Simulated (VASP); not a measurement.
# Electron bands of Mg₂Si, by element

Mg₂Si (space group Fm3̄m, No. 225), a = 6.350 Å. Calculated in VASP with the PBE functional (a plane-wave cutoff of 300 eV and 6 × 6 × 6 k-points). The size of the dots shows how much of each state lies on each element, as shares of the weight projected on atoms.

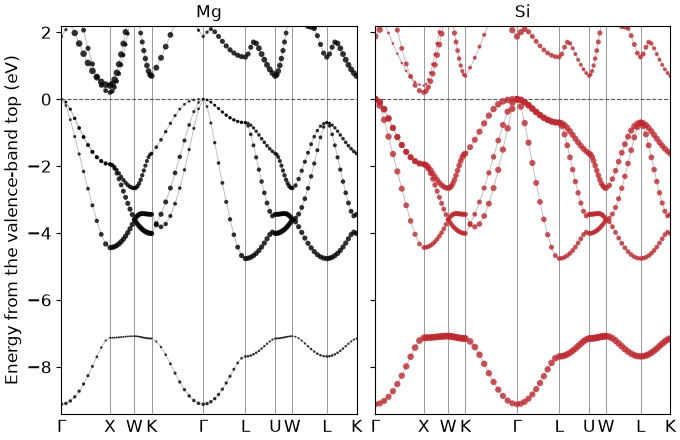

At the valence-band top, at Γ, 88 % of the weight lies on Si and 12 % on Mg. At the conduction-band bottom, at X, 53 % of the weight lies on Si and 47 % on Mg. Along this path the valence-band top lies at Γ and the conduction-band bottom at X. That makes an indirect gap of 0.20 eV. Vertical transitions start at 1.87 eV, at Γ. PBE as a rule gives too small a gap, so the measured one is probably larger.

Run time: 7 s on 8 MPI ranks of AMD EPYC 7R43 (Zen 3), shared host (VASP, SCF and bands, PBE, Mg2Si, 3 atoms, k-mesh 6×6×6, cutoff 300 eV).
